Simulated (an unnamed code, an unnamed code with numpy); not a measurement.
# K2Se: band edges against volume, part 3 of 3

Wanted: the band edges of K2Se over a range of volumes. The cell was relaxed beforehand at this level; its volume lies 8.4 % under that of the starting entry.

unnamed code; DFT LDA, scalar-relativistic, plane waves, PAW.

So far, gap on the ground-state mesh (eV): step 2 (tighter thresholds) 2.07; step 3 (another volume, V/V0 1.06) 1.95; step 5 (effective masses, V/V0 1.06) 1.95; step 8 (effective masses, V/V0 1.03) 2.01; step 11 (curvature at the band edges, V/V0 0.97) 2.14.

### Step 13. Bands over the whole zone, V/V0 0.94

input.yaml reads:

```yaml
crystal:
  lattice:
    - [0.0, 3.6512376697, 3.6512376697]
    - [3.6512376697, 0.0, 3.6512376697]
    - [3.6512376697, 3.6512376697, 0.0]
  atoms:
    - { symbol: K, position: [0.25, 0.25, 0.25] }
    - { symbol: K, position: [0.75, 0.75, 0.75] }
    - { symbol: Se, position: [0.0, 0.0, 0.0] }
kpoints:
  mp_grid: { grid: [6, 6, 6] }
  band_path:
    path:
      - [[0.0, 0.0, 0.0], [0.5, 0.0, 0.5], [0.625, 0.25, 0.625]]
      - [[0.375, 0.375, 0.75], [0.0, 0.0, 0.0], [0.5, 0.5, 0.5], [0.5, 0.25, 0.75], [0.5, 0.0, 0.5]]
    npoints: 8
hamiltonian:
  xc: lda
scf:
  occupations: { method: gaussian, width: 0.01 }
  n_extra_bands: 9
output:
  eigenvalues: true
  boltztrap: { nscf_kmesh: [10, 10, 10] }
checkpoint:
  read: start.run
  write: ck
  compress: false
  write_wavefunctions: false
  write_every: 100000
```

Launch:

```console
$ dft run input.yaml --threads 4 --pin off --max-ram 8192MiB --backend cpu --events-out ev --progress --plain --runs-dir out
```

Numbers of over 12 decimals in the logs are rounded to 6 here.

Output:

```text
[...]
Crystal: 3 atoms, lattice volume = 97.353 Å³
Basis set: ecut = 420 eV, 1917 PW (Γ)
Bands: 26, of which v1, the nominal top of the filled ones, is band 17 counted from 1 (16 counted from 0)
Symmetry: 48 space group operations
[...]
k-points: 16 of 216
[...]
--- Band table (eV; the first three rows and the last of 16) ---
  k-point 0: bands = [... 13 lower, -6.6388, 3.2987, 3.2987, 3.2987, 5.8001, 8.7314, 8.7314, 11.2375, ... 5 higher]
  k-point 1: bands = [... 13 lower, -6.5450, 3.0733, 3.3459, 3.3459, 6.4494, 8.7827, 8.7827, 10.5166, ... 5 higher]
  k-point 2: bands = [... 13 lower, -6.3796, 2.8442, 3.4419, 3.4419, 7.5574, 8.9710, 8.9710, 9.4381, ... 5 higher]
  k-point 15: bands = [... 13 lower, -6.2417, 2.8425, 3.3341, 3.5845, 6.9256, 8.8955, 9.6642, 10.2891, ... 5 higher]
[key lines of the parts left out:]
SCF converged after 2 iterations
Free energy (F): -8379.153383 eV
Fermi energy:    4.700070 eV
```

Run time: 2.2 s. Hardware: 4 threads of Arm Neoverse V1, shared host; peak memory 0.34 GiB; 7.6 s of CPU time.

The electronic bands at the labelled points (eV, zero at the Fermi level of the run; v1 is the highest filled band, c1 the lowest empty one):

| point | v3 | v2 | v1 | c1 | c2 | c3 | c4 |
| --- | --- | --- | --- | --- | --- | --- | --- |
| Γ | -1.40 | -1.40 | -1.40 | 1.10 | 4.03 | 4.03 | 6.54 |
| X | -2.09 | -1.10 | -1.10 | 2.06 | 3.88 | 5.21 | 6.00 |
| U | -1.84 | -1.38 | -1.13 | 2.31 | 4.15 | 5.37 | 5.38 |
| jump to K | -1.84 | -1.38 | -1.13 | 2.31 | 4.15 | 5.37 | 5.38 |
| Γ | -1.40 | -1.40 | -1.40 | 1.10 | 4.03 | 4.03 | 6.54 |
| L | -1.91 | -1.21 | -1.21 | 3.62 | 3.78 | 4.43 | 4.43 |
| W | -1.62 | -1.62 | -1.12 | 2.29 | 4.55 | 4.55 | 5.39 |
| X | -2.09 | -1.10 | -1.10 | 2.06 | 3.88 | 5.21 | 6.00 |

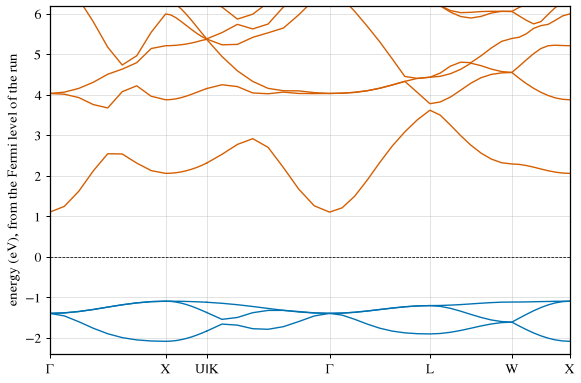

Electronic bands along the path; lines of filled and empty bands in two colours.

The path shows an indirect gap of 2.20 eV (valence top at X, conduction bottom at Γ). The least direct gap is 2.50 eV.

### Step 14. Effective masses, V/V0 0.94

input.yaml, the sections that differ from step 13:

```yaml
kpoints:
  mp_grid: { grid: [6, 6, 6] }
output:
  eigenvalues: true
  eigenstates:
    kpoints:
      - [0.0, 0.0, 0.0]
      - [0.0, 0.0046489, 0.0046489]
      - [0.0046489, 0.0, 0.0046489]
      - [0.0046489, 0.0046489, 0.0]
      - [0.003287269, 0.003287269, 0.006574538]
      - [-0.003287269, 0.003287269, 0.0]
      - [0.003287269, 0.006574538, 0.003287269]
      - [-0.003287269, 0.0, 0.003287269]
      [... 151 more points cut here ...]
# crystal, hamiltonian, scf, checkpoint: as in step 13
```

Output:

```text
[...]
Crystal: 3 atoms, lattice volume = 97.353 Å³
Basis set: ecut = 420 eV, 1917 PW (Γ)
Bands: 26, of which v1, the nominal top of the filled ones, is band 17 counted from 1 (16 counted from 0)
Symmetry: 48 space group operations
[...]
k-points: 16 of 216
[...]
--- Band table (eV; the first three rows and the last of 16) ---
  k-point 0: bands = [... 13 lower, -6.6388, 3.2987, 3.2987, 3.2987, 5.8001, 8.7314, 8.7314, 11.2375, ... 5 higher]
  k-point 1: bands = [... 13 lower, -6.5450, 3.0733, 3.3459, 3.3459, 6.4494, 8.7827, 8.7827, 10.5166, ... 5 higher]
  k-point 2: bands = [... 13 lower, -6.3796, 2.8442, 3.4419, 3.4419, 7.5574, 8.9710, 8.9710, 9.4381, ... 5 higher]
  k-point 15: bands = [... 13 lower, -6.2417, 2.8425, 3.3341, 3.5845, 6.9256, 8.8955, 9.6642, 10.2891, ... 5 higher]
[key lines of the parts left out:]
SCF converged after 2 iterations
Free energy (F): -8379.153383 eV
Fermi energy:    4.700070 eV
```

The job ended after 4 s (4 threads; peak memory 0.44 GiB).

At V/V0 = 0.94 the gap is 2.20 eV, from X to Γ, against 2.14 eV (X to Γ) at 0.97.

### Step 15. Another volume, V/V0 0.9

The next volume of the series.

The cell differs from the one that the last finished run ended in (a 5.164 → 5.089 Å, b 5.164 → 5.089 Å, c 5.164 → 5.089 Å).

input.yaml reads:

```yaml
crystal:
  lattice:
    - [0.0, 3.5986945705, 3.5986945705]
    - [3.5986945705, 0.0, 3.5986945705]
    - [3.5986945705, 3.5986945705, 0.0]
  atoms:
    - { symbol: K, position: [0.25, 0.25, 0.25] }
    - { symbol: K, position: [0.75, 0.75, 0.75] }
    - { symbol: Se, position: [0.0, 0.0, 0.0] }
kpoints:
  mp_grid: { grid: [6, 6, 6] }
hamiltonian:
  xc: lda
scf:
  occupations: { method: gaussian, width: 0.02 }
output:
  forces: true
  stress: true
  eigenvalues: true
```

Output:

```text
[...]
Crystal: 3 atoms, lattice volume = 93.211 Å³
Basis set: ecut = 420 eV, 1837 PW (Γ)
Bands: 21, of which v1, the nominal top of the filled ones, is band 17 counted from 1 (16 counted from 0)
Symmetry: 48 space group operations
[...]
k-points: 16 of 216
[...]
P = ⅓ Tr σ = 2.7257 GPa (27.257 kbar)
--- Band table (eV; the first three rows and the last of 16) ---
  k-point 0: bands = [... 13 lower, -6.3308, 3.5989, 3.5989, 3.5989, 6.2515, 9.0642, 9.0642, 11.7394]
  k-point 1: bands = [... 13 lower, -6.2159, 3.3782, 3.6537, 3.6537, 6.9203, 9.1279, 9.1279, 10.9797]
  k-point 2: bands = [... 13 lower, -6.0189, 3.1623, 3.7659, 3.7659, 8.0433, 9.3446, 9.3446, 9.9242]
  k-point 15: bands = [... 13 lower, -5.8632, 3.1569, 3.6795, 3.9464, 7.2584, 9.3209, 10.0936, 10.7308]
[key lines of the parts left out:]
SCF converged after 6 iterations
Free energy (F): -8379.100004 eV
Fermi energy:    5.106530 eV
```

Wall time 0.68 s (4 threads); peak memory 0.34 GiB; 2 s of CPU time.

The run ends at a pressure of 2.73 GPa.

### Step 16. Band mesh and path, V/V0 0.9

input.yaml, the sections that differ from step 15:

```yaml
kpoints:
  mp_grid: { grid: [6, 6, 6] }
  band_path:
    path:
      - [[0.0, 0.0, 0.0], [0.5, 0.0, 0.5], [0.625, 0.25, 0.625]]
      - [[0.375, 0.375, 0.75], [0.0, 0.0, 0.0], [0.5, 0.5, 0.5], [0.5, 0.25, 0.75], [0.5, 0.0, 0.5]]
    npoints: 8
scf:
  occupations: { method: gaussian, width: 0.01 }
  n_extra_bands: 9
output:
  eigenvalues: true
  boltztrap: { nscf_kmesh: [10, 10, 10] }
checkpoint:
  read: start.run
  write: ck
  compress: false
  write_wavefunctions: false
  write_every: 100000
# crystal, hamiltonian: as in step 15
```

Output:

```text
[...]
Crystal: 3 atoms, lattice volume = 93.211 Å³
Basis set: ecut = 420 eV, 1837 PW (Γ)
Bands: 26, of which v1, the nominal top of the filled ones, is band 17 counted from 1 (16 counted from 0)
Symmetry: 48 space group operations
[...]
k-points: 16 of 216
[...]
--- Band table (eV; the first three rows and the last of 16) ---
  k-point 0: bands = [... 13 lower, -6.3309, 3.5988, 3.5988, 3.5988, 6.2515, 9.0642, 9.0642, 11.7394, ... 5 higher]
  k-point 1: bands = [... 13 lower, -6.2160, 3.3782, 3.6536, 3.6536, 6.9203, 9.1279, 9.1279, 10.9797, ... 5 higher]
  k-point 2: bands = [... 13 lower, -6.0189, 3.1623, 3.7659, 3.7659, 8.0433, 9.3446, 9.3446, 9.9242, ... 5 higher]
  k-point 15: bands = [... 13 lower, -5.8632, 3.1568, 3.6794, 3.9463, 7.2584, 9.3209, 10.0936, 10.7308, ... 5 higher]
[key lines of the parts left out:]
SCF converged after 2 iterations
Free energy (F): -8379.100004 eV
Fermi energy:    5.106387 eV
```

Elapsed: 2.1 s, on 4 threads; peak memory 0.34 GiB; 7.5 s of CPU time.

### Step 17. Curvature at the band edges, V/V0 0.9

input.yaml, the sections that differ from step 16:

```yaml
kpoints:
  mp_grid: { grid: [6, 6, 6] }
output:
  eigenvalues: true
  eigenstates:
    kpoints:
      - [0.0, 0.0, 0.0]
      - [0.0, 0.004582, 0.004582]
      - [0.004582, 0.0, 0.004582]
      - [0.004582, 0.004582, 0.0]
      - [0.003239963, 0.003239963, 0.006479927]
      - [-0.003239963, 0.003239963, 0.0]
      - [0.003239963, 0.006479927, 0.003239963]
      - [-0.003239963, 0.0, 0.003239963]
      [... 151 more points cut here ...]
# crystal, hamiltonian, scf, checkpoint: as in step 16
```

Output:

```text
[...]
Crystal: 3 atoms, lattice volume = 93.211 Å³
Basis set: ecut = 420 eV, 1837 PW (Γ)
Bands: 26, of which v1, the nominal top of the filled ones, is band 17 counted from 1 (16 counted from 0)
Symmetry: 48 space group operations
[...]
k-points: 16 of 216
[...]
--- Band table (eV; the first three rows and the last of 16) ---
  k-point 0: bands = [... 13 lower, -6.3309, 3.5988, 3.5988, 3.5988, 6.2515, 9.0642, 9.0642, 11.7394, ... 5 higher]
  k-point 1: bands = [... 13 lower, -6.2160, 3.3782, 3.6536, 3.6536, 6.9203, 9.1279, 9.1279, 10.9797, ... 5 higher]
  k-point 2: bands = [... 13 lower, -6.0189, 3.1623, 3.7659, 3.7659, 8.0433, 9.3446, 9.3446, 9.9242, ... 5 higher]
  k-point 15: bands = [... 13 lower, -5.8632, 3.1568, 3.6794, 3.9463, 7.2584, 9.3209, 10.0936, 10.7308, ... 5 higher]
[key lines of the parts left out:]
SCF converged after 2 iterations
Free energy (F): -8379.100004 eV
Fermi energy:    5.106387 eV
```

Wall time 4 s (4 threads); peak memory 0.43 GiB; 15 s of CPU time.

Principal masses from central differences at 0.008 and 0.03 1/Å; none where several bands meet, where no mass tensor could be fitted or where the gap at the point is too small for a parabola. Band extrema:

| band | point | k1 | k2 | k3 | valleys in the zone | degeneracy | E - E_VBM (eV) | direct gap there (eV) | m1 (m_e) | m2 (m_e) | m3 (m_e) | DOS mass of one valley (m_e) | conductivity mass (m_e) | non-parabolicity (1/eV) |
| --- | --- | --- | --- | --- | --- | --- | --- | --- | --- | --- | --- | --- | --- | --- |
| conduction | Γ | 0 | 0 | 0 | 1 | 1 | 2.29 | 2.653 | 0.303 | 0.303 | 0.303 | 0.303 | 0.303 | - |
| conduction | X | 0 | -0.5 | -0.5 | 3 | 1 | 3.132 | 3.132 | 0.613 | 1.45 | 1.45 | 1.09 | 0.996 | - |
| valence | X | 0 | -0.5 | -0.5 | 3 | 2 | 0 | 3.132 | - | - | - | - | - | - |

At V/V0 = 0.9 the gap is 2.29 eV, from X to Γ, against 2.20 eV (X to Γ) at 0.94.

### Step 18. Another volume, V/V0 0.85

The next volume of the series.

The cell differs from the one that the last finished run ended in (a 5.089 → 4.993 Å, b 5.089 → 4.993 Å, c 5.089 → 4.993 Å).

input.yaml reads:

```yaml
crystal:
  lattice:
    - [0.0, 3.5307783972, 3.5307783972]
    - [3.5307783972, 0.0, 3.5307783972]
    - [3.5307783972, 3.5307783972, 0.0]
  atoms:
    - { symbol: K, position: [0.25, 0.25, 0.25] }
    - { symbol: K, position: [0.75, 0.75, 0.75] }
    - { symbol: Se, position: [0.0, 0.0, 0.0] }
kpoints:
  mp_grid: { grid: [6, 6, 6] }
hamiltonian:
  xc: lda
scf:
  occupations: { method: gaussian, width: 0.02 }
output:
  forces: true
  stress: true
  eigenvalues: true
  write_density: true
  write_potential: true
  elf: true
  volumetric_format: npy
```

Output:

```text
[...]
Crystal: 3 atoms, lattice volume = 88.032 Å³
Basis set: ecut = 420 eV, 1759 PW (Γ)
Bands: 21, of which v1, the nominal top of the filled ones, is band 17 counted from 1 (16 counted from 0)
Symmetry: 48 space group operations
[...]
k-points: 16 of 216
[...]
P = ⅓ Tr σ = 4.7778 GPa (47.778 kbar)
--- Band table (eV; the first three rows and the last of 16) ---
  k-point 0: bands = [... 13 lower, -5.9018, 4.0150, 4.0150, 4.0150, 6.8785, 9.5194, 9.5194, 12.4331]
  k-point 1: bands = [... 13 lower, -5.7524, 3.8031, 4.0812, 4.0812, 7.5731, 9.6004, 9.6004, 11.6160]
  k-point 2: bands = [... 13 lower, -5.5072, 3.6101, 4.2178, 4.2178, 8.7076, 9.8567, 9.8567, 10.5998]
  k-point 15: bands = [... 13 lower, -5.3280, 3.5991, 4.1657, 4.4557, 7.7163, 9.9022, 10.6695, 11.3299]
[key lines of the parts left out:]
SCF converged after 6 iterations
Free energy (F): -8378.980309 eV
Fermi energy:    5.674286 eV
```

Wall time 0.85 s (4 threads); peak memory 0.34 GiB.

The run ends at a pressure of 4.78 GPa.

### Step 19. Band mesh and path, V/V0 0.85

input.yaml, the sections that differ from step 18:

```yaml
kpoints:
  mp_grid: { grid: [6, 6, 6] }
  band_path:
    path:
      - [[0.0, 0.0, 0.0], [0.5, 0.0, 0.5], [0.625, 0.25, 0.625]]
      - [[0.375, 0.375, 0.75], [0.0, 0.0, 0.0], [0.5, 0.5, 0.5], [0.5, 0.25, 0.75], [0.5, 0.0, 0.5]]
    npoints: 8
scf:
  occupations: { method: gaussian, width: 0.01 }
  n_extra_bands: 9
output:
  eigenvalues: true
  boltztrap: { nscf_kmesh: [10, 10, 10] }
checkpoint:
  read: start.run
  write: ck
  compress: false
  write_wavefunctions: false
  write_every: 100000
# crystal, hamiltonian: as in step 18
```

Output:

```text
[...]
Crystal: 3 atoms, lattice volume = 88.032 Å³
Basis set: ecut = 420 eV, 1759 PW (Γ)
Bands: 26, of which v1, the nominal top of the filled ones, is band 17 counted from 1 (16 counted from 0)
Symmetry: 48 space group operations
[...]
k-points: 16 of 216
[...]
--- Band table (eV; the first three rows and the last of 16) ---
  k-point 0: bands = [... 13 lower, -5.9019, 4.0150, 4.0150, 4.0150, 6.8785, 9.5194, 9.5194, 12.4331, ... 5 higher]
  k-point 1: bands = [... 13 lower, -5.7524, 3.8031, 4.0812, 4.0812, 7.5731, 9.6004, 9.6004, 11.6160, ... 5 higher]
  k-point 2: bands = [... 13 lower, -5.5072, 3.6100, 4.2178, 4.2178, 8.7076, 9.8567, 9.8567, 10.5998, ... 5 higher]
  k-point 15: bands = [... 13 lower, -5.3280, 3.5991, 4.1657, 4.4557, 7.7163, 9.9022, 10.6695, 11.3299, ... 5 higher]
[key lines of the parts left out:]
SCF converged after 2 iterations
Free energy (F): -8378.980309 eV
Fermi energy:    5.674159 eV
```

Run time: 2.1 s. Hardware: 4 threads; peak memory 0.34 GiB; 7.5 s of CPU time.

Electronic bands along the path, in eV, zero at the Fermi level of the run; v1 is the highest filled band, c1 the lowest empty one:

| point | v3 | v2 | v1 | c1 | c2 | c3 | c4 |
| --- | --- | --- | --- | --- | --- | --- | --- |
| Γ | -1.66 | -1.66 | -1.66 | 1.20 | 3.85 | 3.85 | 6.76 |
| X | -2.35 | -1.20 | -1.20 | 1.88 | 3.89 | 5.12 | 6.41 |
| U | -2.05 | -1.51 | -1.25 | 2.13 | 4.21 | 5.34 | 5.41 |
| jump to K | -2.05 | -1.51 | -1.25 | 2.13 | 4.21 | 5.34 | 5.41 |
| Γ | -1.66 | -1.66 | -1.66 | 1.20 | 3.85 | 3.85 | 6.76 |
| L | -2.09 | -1.39 | -1.39 | 3.60 | 4.10 | 4.39 | 4.39 |
| W | -1.80 | -1.80 | -1.22 | 2.10 | 4.60 | 4.60 | 5.45 |
| X | -2.35 | -1.20 | -1.20 | 1.88 | 3.89 | 5.12 | 6.41 |

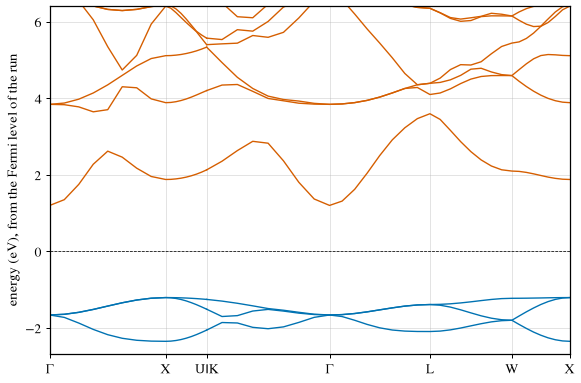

Electronic bands along the path; lines of filled and empty bands in two colours.

On this path the gap is indirect, 2.41 eV, with the valence top at X and the conduction bottom at Γ. The least direct gap is 2.86 eV.

### Step 20. Curvature at the band edges, V/V0 0.85

input.yaml, the sections that differ from step 19:

```yaml
kpoints:
  mp_grid: { grid: [6, 6, 6] }
output:
  eigenvalues: true
  eigenstates:
    kpoints:
      - [0.0, 0.0, 0.0]
      - [0.0, 0.004495527, 0.004495527]
      - [0.004495527, 0.0, 0.004495527]
      - [0.004495527, 0.004495527, 0.0]
      - [0.003178817, 0.003178817, 0.006357635]
      - [-0.003178817, 0.003178817, 0.0]
      - [0.003178817, 0.006357635, 0.003178817]
      - [-0.003178817, 0.0, 0.003178817]
      [... 151 more points cut here ...]
# crystal, hamiltonian, scf, checkpoint: as in step 19
```

Output:

```text
[...]
Crystal: 3 atoms, lattice volume = 88.032 Å³
Basis set: ecut = 420 eV, 1759 PW (Γ)
Bands: 26, of which v1, the nominal top of the filled ones, is band 17 counted from 1 (16 counted from 0)
Symmetry: 48 space group operations
[...]
k-points: 16 of 216
[...]
--- Band table (eV; the first three rows and the last of 16) ---
  k-point 0: bands = [... 13 lower, -5.9019, 4.0150, 4.0150, 4.0150, 6.8785, 9.5194, 9.5194, 12.4331, ... 5 higher]
  k-point 1: bands = [... 13 lower, -5.7524, 3.8031, 4.0812, 4.0812, 7.5731, 9.6004, 9.6004, 11.6160, ... 5 higher]
  k-point 2: bands = [... 13 lower, -5.5072, 3.6100, 4.2178, 4.2178, 8.7076, 9.8567, 9.8567, 10.5998, ... 5 higher]
  k-point 15: bands = [... 13 lower, -5.3280, 3.5991, 4.1657, 4.4557, 7.7163, 9.9022, 10.6695, 11.3299, ... 5 higher]
[key lines of the parts left out:]
SCF converged after 2 iterations
Free energy (F): -8378.980309 eV
Fermi energy:    5.674159 eV
```

Run time: 3.9 s. Hardware: 4 threads; peak memory 0.42 GiB.

Principal masses from central differences at 0.008 and 0.03 1/Å; none where several bands meet, where no mass tensor could be fitted or where the gap at the point is too small for a parabola. Band extrema:

| band | point | k1 | k2 | k3 | valleys in the zone | degeneracy | E - E_VBM (eV) | direct gap there (eV) | m1 (m_e) | m2 (m_e) | m3 (m_e) | DOS mass of one valley (m_e) | conductivity mass (m_e) | non-parabolicity (1/eV) |
| --- | --- | --- | --- | --- | --- | --- | --- | --- | --- | --- | --- | --- | --- | --- |
| conduction | Γ | 0 | 0 | 0 | 1 | 1 | 2.409 | 2.864 | 0.304 | 0.304 | 0.304 | 0.304 | 0.304 | - |
| conduction | X | 0 | -0.5 | -0.5 | 3 | 1 | 3.086 | 3.086 | 0.59 | 1.55 | 1.55 | 1.12 | 1 | - |
| valence | X | 0 | -0.5 | -0.5 | 3 | 2 | 0 | 3.086 | - | - | - | - | - | - |

At V/V0 = 0.85 the gap is 2.41 eV, from X to Γ, against 2.29 eV (X to Γ) at 0.9.

### Step 21. The series

This step: DFT LDA, scalar-relativistic, plane waves, PAW (unnamed code with numpy post-processing).

Series, by row:

| V/V0 | pressure (GPa) | gap (eV) | VBM | CBM | electron conductivity mass (m_e) | hole conductivity mass (m_e) |
| --- | --- | --- | --- | --- | --- | --- |
| 1.06 | -1.05 | 1.955 | X | Γ | 0.301 | 16.9 |
| 1.03 | -0.57 | 2.013 | X | Γ | 0.301 | 14.6 |
| 0.97 | 0.66 | 2.135 | X | Γ | 0.301 | 10.3 |
| 0.94 | 1.45 | 2.2 | X | Γ | 0.302 | 8.64 |
| 0.9 | 2.73 | 2.29 | X | Γ | 0.303 | 6.83 |
| 0.85 | 4.78 | 2.409 | X | Γ | 0.304 | 5.16 |

Table of gap by pressure:

| pressure (GPa) | gap (eV) |
| --- | --- |
| -1.05 | 1.95 |
| -0.57 | 2.01 |
| 0.66 | 2.14 |
| 1.45 | 2.20 |
| 2.73 | 2.29 |
| 4.78 | 2.41 |

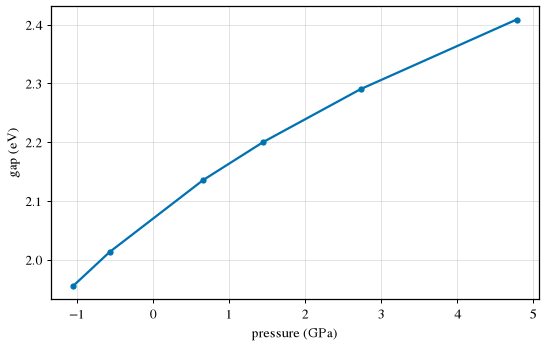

Gap against pressure.

### Step 22. What came out

```yaml
v_v0_first_and_last: 1.06 and 0.85
pressure_gpa_first_and_last: -1.05 and 4.78
gap_ev_first_and_last: 1.955 and 2.409
electron_conductivity_mass_m_e_first_and_last: 0.301 and 0.304
hole_conductivity_mass_m_e_first_and_last: 16.9 and 5.16
```

What this shows: A parabola through the 4 points from -1.1 to 1.4 GPa with the conduction minimum at Γ gives a gap of 2.07 eV and a slope of 102 meV/GPa at zero pressure. The gap opens with pressure over the whole range. A real crystal may change phase within this range. Semilocal functionals usually give gaps that are too small, and light masses that are too light along with them. Spin–orbit coupling is left out, which can shift and split bands of the heavier elements.

[Launcher and loader lines and one remark on files are left out of these logs.]

[Logs are printed without paths, hosts, clocks, repeated set-up lines and the standing remarks that a program may print on its own settings, such as how far it seeks lower states.]

[Hosts, paths, dates, database ids (printed as entryN), source tags and the programs' standing remarks are cut or masked in the printed files.]
